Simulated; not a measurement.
# Which transitions make the dielectric constant of GaN?

GaN in the cubic space group F4̄3m; a = 4.507 Å. The run used PBE, for independent particles, on a mesh of 10 × 10 × 10 k-points, with Gaussian lines of 0.47 eV full width.

By the Kramers–Kronig relation, ε₂ at all energies fixes ε₁ at zero, which with the ions held still is ε∞.

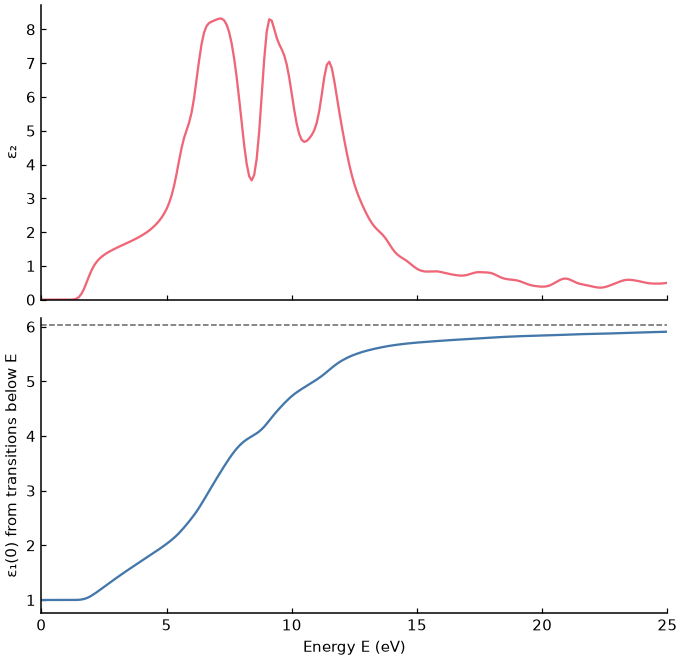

The lower curve adds up the transitions by ε₁(0) = 1 + (2/π) ∫ ε₂(E)/E dE, from zero to the energy on the axis. The dashed line marks where the run's own curve of ε₁ starts, 6.03. Transitions to still higher bands, which that curve lacks, take ε∞ to 6.10. Half of what exceeds 1 is reached at 7.4 eV; transitions above 10 eV add 1.37. The integral ends at 5.91, so a small part comes from transitions beyond the plot. Weighted with E instead of 1/E, the same integral counts electrons: up to 25 eV it comes to 6.2 electrons for each GaN.

Local fields, left out here, as a rule lower ε∞. Excitons are missing, so measured absorption is stronger near its onset. PBE as a rule gives too small a gap, and with it too large a dielectric constant.

Values given without a source come from calculations.

Measured cost: 1.5 s on 16 threads of Arm Neoverse V2, shared host (SCF and optical response, PBE, GaN, 2 atoms, k-mesh 9×9×9, cutoff 420 eV, dense mesh 10×10×10).
